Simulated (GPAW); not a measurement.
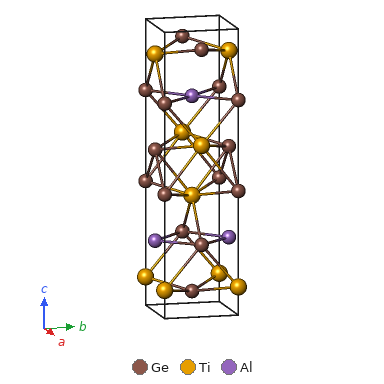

System: Ti₂AlGe₃, space group Amm2 (No. 38). The picture shows the conventional cell.

Starting cell:
```yaml
crystal:
  lattice:
    - [3.67442, 0.00000, 0.00000]
    - [0.00000, 1.83700, 7.02927]
    - [0.00000, -1.83700, 7.02927]
  atoms:
    - { symbol: Ge, position: [0.50000, 0.43334, 0.43334] }
    - { symbol: Ge, position: [0.00000, 0.56643, 0.56643] }
    - { symbol: Ge, position: [0.00000, 0.24856, 0.24856] }
    - { symbol: Ti, position: [0.50000, 0.09901, 0.09901] }
    - { symbol: Ti, position: [0.00000, 0.90139, 0.90139] }
    - { symbol: Al, position: [0.50000, 0.75126, 0.75126] }
```

Method: PAW DFT in plane waves, on a grid or in atomic orbitals, no spin polarisation; energies at scaled volumes of the given cell, shape and fractions fixed, counted from the fit's minimum, third-order Birch-Murnaghan fit (GPAW 26.7.0). Level: LDA.

k mesh 5×5×5; occupations Fermi–Dirac; smearing width 0.05 eV; potentials GPAW PAW data sets (gpaw data 1.2.1); wave cutoff 600 eV; program settings basis pw.

Predict the energy and pressure against volume. The volume takes the values 14.87, 15.18, 15.50, 15.82, 16.13, 16.45, 16.76 Å³/atom.

A third-order Birch–Murnaghan fit gives V0 = 15.17 Å³/atom, B0 = 132 GPa and B′ = 4.5. The energy is 2.67 meV/atom at volume 14.87 Å³/atom and 57.44 meV/atom at 16.76 Å³/atom; the lowest computed point is at volume 15.18 Å³/atom (0.01 meV/atom), in a single well. The pressure falls from 2.45 GPa at volume 14.87 Å³/atom to −10.90 GPa at 16.76 Å³/atom, and changes sign near 15.13 Å³/atom.

| volume (Å³/atom) | energy (meV/atom) | pressure (GPa) |
| --- | --- | --- |
| 14.87 | 2.67 | 2.45 |
| 15.18 | 0.01 | −0.44 |
| 15.50 | 2.76 | −3.03 |
| 15.82 | 10.40 | −5.35 |
| 16.13 | 22.36 | −7.41 |
| 16.45 | 38.16 | −9.26 |
| 16.76 | 57.44 | −10.90 |

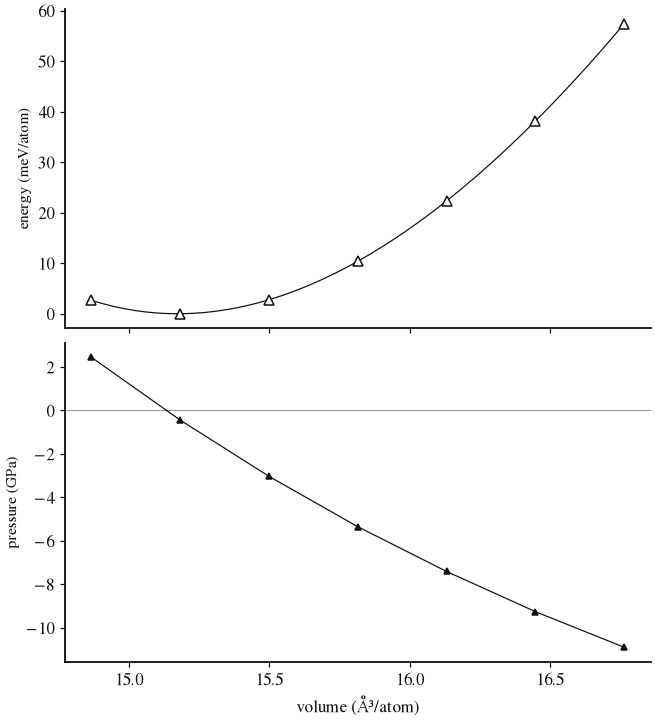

Keep in mind: shape and atomic fractions are frozen while scaling, which makes layered, chain and framework solids too stiff.

Run time: the LDA equation of state behind this (6 atoms in its input) took 13 min (wall time) on one thread of Arm Neoverse V2. The host was shared, so the time is rough.
